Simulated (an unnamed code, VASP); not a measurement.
# Nb2CS4 in two plane-wave programs, part 2 of 2

Aim: how closely do two programs agree when they are given the same cell, functional and k mesh?  The structure shown is the end of the VASP relaxation below.

VASP 6.6.1 and the unnamed code.

So far: Set-up; VASP: relaxation, PBE.

### Step 3. The unnamed code: single point, PBE

Level of this step: the unnamed code beside VASP: Kohn-Sham DFT, plane waves, PBE (unnamed code).

The unnamed code runs on its default PAW (the set named soft_2) files.

The same cell, functional, mesh and smearing now go to the unnamed code, which takes its cutoff from its data sets.

input.yaml reads:

```yaml
crystal:
  lattice:
    - [3.27399689, 0.0, 0.0]
    - [-1.63699845, 2.83536448, 0.0]
    - [0.0, 0.0, 26.7138954]
  atoms:
    - { symbol: S, position: [0.66666667, 0.33333333, 0.28075277] }
    - { symbol: S, position: [0.0, 0.0, 0.40149762] }
    - { symbol: S, position: [0.33333333, 0.66666667, 0.61482512] }
    - { symbol: S, position: [0.66666667, 0.33333333, 0.70188506] }
    - { symbol: Nb, position: [0.33333333, 0.66666667, 0.46123455] }
    - { symbol: Nb, position: [0.0, 0.0, 0.55251635] }
    - { symbol: C, position: [0.66666667, 0.33333333, 0.50740036] }
hamiltonian:
  xc: pbe
  pseudopotentials: { kind: paw }
kpoints:
  mp_grid: { grid: [6, 6, 1] }
scf:
  occupations: { method: gaussian, width: 0.05 }
  n_extra_bands: 5
efield:
  axis: 3
  dipole_correction: true
  ramp_width: 0.04
output:
  forces: true
  eigenvalues: true
  write_density: true
  write_potential: true
  elf: true
  volumetric_format: npy
```

The run is started by

```sh
dft run input.yaml --threads 4 --pin off --max-ram 9216MiB --backend cpu --events-out ev --progress --plain --runs-dir out
```

Numbers of over 12 decimals in the logs are rounded to 6 here.

The program printed:

```text
scf.n_extra_bands = 5 over 27 filled bands (N_el = 54.0): the run solves 32 bands
Engine: dft, x86_64-unknown-linux-gnu
Pseudopotentials: kind: paw
Pseudopotential: S, paw, valence charge 6, recommended cutoff 420 eV (normal), S.paw
Pseudopotential: Nb, paw, valence charge 13, recommended cutoff 420 eV (normal), Nb.paw
Pseudopotential: C, paw, valence charge 4, recommended cutoff 420 eV (normal), C.paw
Functional definition: PBE
  parameter kappa = 0.804
  parameter beta = 0.066725
  exchange = pbe_x(kappa = kappa, mu = beta*pi^2/3)
  correlation = pbe_c(beta = beta)
Crystal: 7 atoms, lattice volume = 247.984 Å³
Basis set: ecut = 420 eV, 4937 PW (Γ), exchange–correlation on 48×48×360 points (8 copies of the dense FFT grid, shifted against one another)
Bands: 32, of which v1, the nominal top of the filled ones, is band 27 counted from 1 (26 counted from 0)
Symmetry: 6 space group operations
Space group: P3m1 (ITA 156), of the structure as read, at distance tolerance 6.3e-5 Å
k-points: 7 of 36 (time reversal used)
Non-local potential: S, projectors of the file, l = 0: 2, l = 1: 2, l = 2: 2
Non-local potential: Nb, projectors of the file, l = 0: 3, l = 1: 2, l = 2: 2, l = 3: 1
Non-local potential: C, projectors of the file, l = 0: 2, l = 1: 2, l = 2: 1
PAW form: soft (Blöchl's): semilocal exchange-correlation on the pseudo side does not see the compensation charge
PAW one-centre angular grid: S, 110 points (default); XC on 64 Gauss nodes
PAW one-centre angular grid: Nb, 590 points (default); XC on 64 Gauss nodes
PAW one-centre angular grid: C, 110 points (default); XC on 64 Gauss nodes
Initial density: superposition of atomic densities (neutral atoms: chi_scale 0, normalization atom), corrected by the library's trained network
Initial wavefunctions: pseudopotential atomic-orbital guess
Functional: x = pbe(κ = 0.804, μ = 0.219515), c = pbe(β = 0.066725)
SCF iter   1: F=—  HF=-12964.016376 eV  |F-HF|=—  |Δ(HF+E_count)|=         —  Δρ=2.84e-3  dr2=7.92e-2  ethr=1.77e-3  p=0.019 e·Å  D=1.39e-2 V/Å  ΔV_dip=-0.37 eV  dr2_dipole=1.21e-2  V_vac-E_F(+/−)=6.64/7.01 eV  ⟨swp⟩=8.4  Hψ=1168  notcnv=0
efield: sawtooth ramp at fractional position 0.9713 (placed from the atoms, in the widest stretch of the axis that holds none; the zero of the levels goes with the place), width 0.0400; the density the first Hamiltonian is built on has a dipole p = 0.019 e·Å; the dipole correction subtracts the counter field D = 1.39e-2 V/Å, which shifts the + side's vacuum level by -0.37 eV against the − side's; the planar-averaged density in the ramp window peaks in size at 3.4e-5 e/Å³
preconditioner: auto → LDOS  [insulator: Δε(μ)=0.084 eV  Ē_g=6.326 eV  σ=0.050 eV  W_gap=0.60  n_scr=16 (ndim 8)  ℏωp=14.5 eV  f_vac=0.451  D(μ)=2.50/eV (n_scr^D=10)  ε∞_Penn≈6.3  β→1.0]
SCF iter   2: F=—  HF=-12964.042127 eV  |F-HF|=—  |Δ(HF+E_count)|=   2.58e-2  Δρ=6.13e-3  dr2=1.13e0  ethr=1.47e-4  p=0.034 e·Å  D=2.49e-2 V/Å  ΔV_dip=-0.67 eV  dr2_dipole=7.70e-1  V_vac-E_F(+/−)=6.42/7.09 eV  ⟨swp⟩=3.3  Hψ=439  notcnv=0  defer=2
SCF iter   3: F=—  HF=-12964.010888 eV  |F-HF|=—  |Δ(HF+E_count)|=   3.12e-2  Δρ=5.42e-4  dr2=7.70e-3  ethr=1.47e-4  p=0.024 e·Å  D=1.78e-2 V/Å  ΔV_dip=-0.48 eV  dr2_dipole=4.42e-7  V_vac-E_F(+/−)=6.57/7.05 eV  ⟨swp⟩=2.0  Hψ=348  notcnv=0  defer=2
SCF iter   4: F=—  HF=-12964.010979 eV  |F-HF|=—  |Δ(HF+E_count)|=   9.13e-5  Δρ=4.80e-4  dr2=1.11e-2  ethr=1.43e-5  p=0.026 e·Å  D=1.91e-2 V/Å  ΔV_dip=-0.51 eV  dr2_dipole=8.55e-6  V_vac-E_F(+/−)=6.55/7.06 eV  ⟨swp⟩=2.1  Hψ=335  notcnv=0  defer=2
SCF iter   5: F=—  HF=-12964.010595 eV  |F-HF|=—  |Δ(HF+E_count)|=   3.84e-4  Δρ=1.36e-4  dr2=3.83e-4  ethr=1.43e-5  p=0.026 e·Å  D=1.92e-2 V/Å  ΔV_dip=-0.51 eV  dr2_dipole=1.55e-6  V_vac-E_F(+/−)=6.55/7.06 eV  ⟨swp⟩=1.4  Hψ=237  notcnv=0  defer=2
SCF iter   6: F=—  HF=-12964.010594 eV  |F-HF|=—  |Δ(HF+E_count)|=   1.09e-6  Δρ=6.95e-5  dr2=5.86e-5  ethr=7.09e-7  p=0.026 e·Å  D=1.92e-2 V/Å  ΔV_dip=-0.51 eV  dr2_dipole=2.11e-5  V_vac-E_F(+/−)=6.55/7.06 eV  ⟨swp⟩=2.3  Hψ=313  notcnv=0  defer=2
SCF iter   7: F=—  HF=-12964.010374 eV  |F-HF|=—  |Δ(HF+E_count)|=   2.20e-4  Δρ=3.90e-5  dr2=1.56e-5  ethr=1.08e-7  p=0.026 e·Å  D=1.92e-2 V/Å  ΔV_dip=-0.51 eV  dr2_dipole=4.80e-9  V_vac-E_F(+/−)=6.55/7.07 eV  ⟨swp⟩=1.9  Hψ=293  notcnv=0  defer=2
SCF iter   8: F=—  HF=-12964.010373 eV  |F-HF|=—  |Δ(HF+E_count)|=   8.88e-7  Δρ=1.63e-5  dr2=6.03e-6  ethr=2.89e-8  p=0.026 e·Å  D=1.93e-2 V/Å  ΔV_dip=-0.51 eV  dr2_dipole=3.65e-6  V_vac-E_F(+/−)=6.55/7.07 eV  ⟨swp⟩=2.0  Hψ=296  notcnv=0  defer=2
SCF iter   9: F=—  HF=-12964.010373 eV  |F-HF|=—  |Δ(HF+E_count)|=   7.19e-8  Δρ=5.47e-6  dr2=5.19e-7  ethr=1.12e-8  p=0.026 e·Å  D=1.93e-2 V/Å  ΔV_dip=-0.52 eV  dr2_dipole=3.39e-7  V_vac-E_F(+/−)=6.55/7.07 eV  ⟨swp⟩=1.1  Hψ=222  notcnv=0  defer=2
SCF iter  10: F=-12964.010373 eV  HF=-12964.010373 eV  |F-HF|=1.18e-8  |Δ(HF+E_count)|=   7.43e-8  Δρ=2.08e-6  dr2=3.25e-8  ethr=1.85e-10  p=0.026 e·Å  D=1.93e-2 V/Å  ΔV_dip=-0.52 eV  dr2_dipole=9.26e-9  V_vac-E_F(+/−)=6.55/7.07 eV  ⟨swp⟩=12.4  Hψ=2044  notcnv=0
SCF 1 converged in 10 iterations: F = -12964.010373 eV  dr2 = 3.25e-8
  greatest PAW one-centre occupation: 0.998 electrons in one spin orbital (limit 2), on the Nb atom at site 4 (counted from 0), in its partial waves of l = 0
WARN: The input density's exchange-correlation potential varies sharply where the density is thin. Do not read a vacuum level from v_tot or v_xc, or from such a field of the output density. On a cell that repeats whose density bears no net charge and no dipole along the vacuum's axis use v_es (v_loc + v_h of the components); under efield.dipole_correction with no amplitude use v_es + v_field, which holds any external [...]
SCF converged after 10 iterations
Free energy (F): -12964.010373 eV
Harris-Foulkes:  -12964.010373 eV  (|F-HF|=1.18e-8)
Internal energy: -12964.007267 eV  (E = F + TS)
E sigma→0 (E₀):  -12964.008820 eV
Entropy (-TS):   -0.003106 eV (-0.444 meV/atom)
Fermi energy:    1.252286 eV
Dipole field:    D = 0.019181 V/Å  (p = 0.026287 e·Å, saw-weighted, corrected)
Work function:   Φ+ = 6.5526 eV   Φ− = 7.0650 eV
Levels:          The Fermi level and band energies are counted from a zero that moves with the ramp; work functions are not
--- Per-component energies (eV) ---
  E_band       = -731.072922
  E_kinetic    = 1288.776040
  E_local      = -48826.112785  (includes V_loc(G=0)·N_el)
  E_nonlocal   = 377.045945
  E_hartree    = 23747.143819
  E_xc         = -781.013723
  E_vxc        = -826.470027  (∫ρ·V_xc dr)
  E_paw        = -8644.422168  (= ΣΔE_a)
  E_vpaw       = -238.254393  (= ΣTr[D̂ρ^β])
  E_aug_tail   = 0.000029  (compensation charges beyond the density's cutoff)
  E_efield     = 0.000252  (sawtooth field / dipole correction)
  E_vefield    = -0.343270  (∫n·V_field dr)
  E_ewald      = 19874.575322
  E_smearing   = -0.003106  (= −TS)
  E_closure    = 0.000000  (closes the sum)
  Σ components = -12964.010373   (vs F -12964.010373, Δ=0.00e0)
--- Forces (eV/Å), atoms counted from 1 ---
  atom   1  S     -0.00000000     0.00000000     0.12219372
  atom   2  S      0.00000000    -0.00000000    -0.39473293
  atom   3  S     -0.00000000     0.00000000    -0.20246065
  atom   4  S     -0.00000000     0.00000000     0.00507822
  atom   5  Nb    -0.00000000     0.00000000     0.56073750
  atom   6  Nb     0.00000000    -0.00000000    -0.05539291
  atom   7  C     -0.00000000     0.00000000    -0.03548521
  max |Σ_I F_I| component: 6.23e-5 eV/Å
--- Band table (eV; the first three rows and the last of 7) ---
  k-point 0: bands = [... 23 lower, 0.9221, 1.0972, 1.0972, 1.6219, 2.3740, 2.3740, 2.6154, 2.6154, ... 1 higher]
  k-point 1: bands = [... 23 lower, 0.4410, 0.6794, 1.3607, 1.5174, 1.6306, 2.1377, 2.3772, 2.5300, ... 1 higher]
  k-point 2: bands = [... 23 lower, -0.4312, -0.2761, 0.8454, 0.9053, 1.6067, 2.0334, 2.5260, 2.5957, ... 1 higher]
  k-point 6: bands = [... 23 lower, -0.5220, -0.4828, -0.2728, 0.5733, 1.2615, 2.2637, 2.2840, 2.3531, ... 1 higher]
```

Wall time 1.8 s (4 threads of Intel Xeon Platinum 8559C (Emerald Rapids), shared host); peak memory 0.6 GiB.

The column dr2 measures how far the density is from self-consistency, as an energy; F and HF (Harris–Foulkes) agree once it is small.

### Step 4. Comparison

Known differences besides the PAW data sets themselves: the data sets hold 54 valence electrons in the unnamed code (default PAW (the set named soft_2) files) and 50 in VASP; the cutoff is 420 eV in the unnamed code and 400 eV in VASP (PREC = Normal); VASP leaves aspherical gradient terms in its spheres out (LASPH is not set), the unnamed code keeps them. Total energies have different zeros and are not compared.

Forces (eV/Å; atoms numbered as in POSCAR):

```csv
atom,"unnamed code x, y, z","VASP x, y, z"
S1,"0.000, 0.000, 0.122","0.000, 0.000, 0.121"
S2,"0.000, 0.000, -0.395","0.000, 0.000, -0.591"
S3,"0.000, 0.000, -0.202","0.000, 0.000, -0.021"
S4,"0.000, 0.000, 0.005","0.000, 0.000, -0.003"
Nb5,"0.000, 0.000, 0.561","0.000, 0.000, 0.540"
Nb6,"0.000, 0.000, -0.055","0.000, 0.000, -0.020"
C7,"0.000, 0.000, -0.035","0.000, 0.000, -0.026"
```

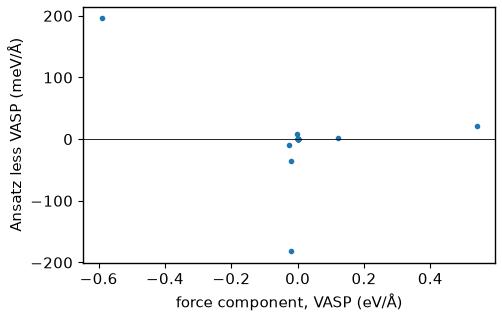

Difference of the force components against their size.

The forces differ by 59 meV/Å r.m.s., which is 33.4 % of the r.m.s. force of 0.18 eV/Å (both taken over all components, held atoms included).

### Step 5. Further runs

The difference is large enough to ask for its cause, so further runs change the set-up of one program at a time, as the table lists.

```csv
run,r.m.s. force difference (meV/Å)
as above,59
The unnamed code's larger PAW set (cutoff 800 eV),59
norm-conserving potentials (cutoff 1116 eV),60
```

Wall times of the further runs, in the table's order: the unnamed code 6.3 s and the unnamed code 7.8 s, on 4 threads of Intel Xeon Platinum 8559C (Emerald Rapids), shared host.

### Step 6. Results

```
r.m.s. force difference (single point, PBE) : 59 meV/Å
```

**Reading.** The r.m.s. force difference is 59 meV/Å (single point, PBE), beyond the 12 meV/Å picked in this series as the mark of a large difference. For single point, PBE: no further run halves the r.m.s. force difference; only the unnamed code's side was varied, and the unnamed code's runs with other potentials lie closer to each other than to VASP, which for this quantity points to VASP's side; this was not tested here. Differences of this kind measure data sets and numerical settings, not the functional's error against experiment.

[Lines on the potential files, build, host, timing and source positions are cut from VASP's logs without a mark.]

[Logs are printed without paths, hosts, clocks, repeated set-up lines and the standing remarks that a program may print on its own settings, such as how far it seeks lower states.]

[Hosts, paths, dates, database ids (printed as entryN), source tags and the programs' standing remarks are cut or masked in the printed files.]
